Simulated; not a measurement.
# Na: vibrational heat capacity

Na in the cubic space group Im3̄m, a = 4.204 Å. The phonons behind the curve were computed with PBE from force constants that density-functional perturbation theory gave on 4 × 4 × 4 wavevectors (a plane-wave cutoff of 1034 eV and 12 × 12 × 12 k-points), at the computed lattice constants.

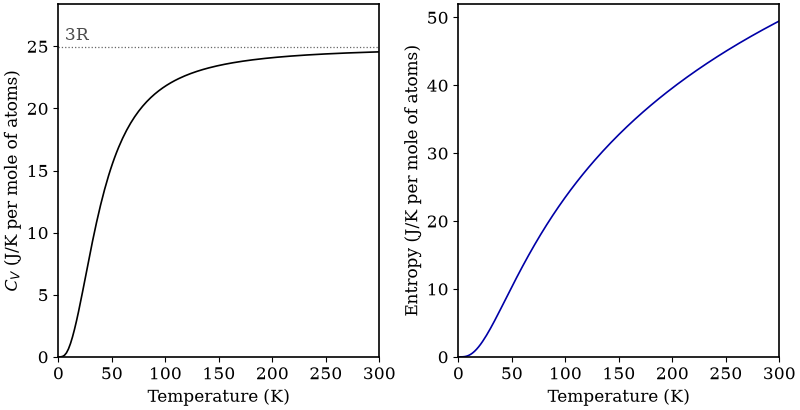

At 300 K the heat capacity is 24.6 J/K per mole of atoms, 98 % of the classical 3R = 24.9. Half of 3R is reached at 40 K and 90 % at 114 K. The highest phonon frequency is 128 cm⁻¹, which corresponds to 185 K: far below that temperature the stiffest modes are hardly excited. The vibrational entropy at 300 K is 49.5 J/K per mole of atoms. All of this is harmonic, at constant volume.

Run time: 3.2 min on 4 threads of Arm Neoverse V1, shared host (DFPT phonons and electron-phonon coupling, PBE, Na, 1 atom, k-mesh 12×12×12, cutoff 1034 eV, q-mesh 4×4×4).
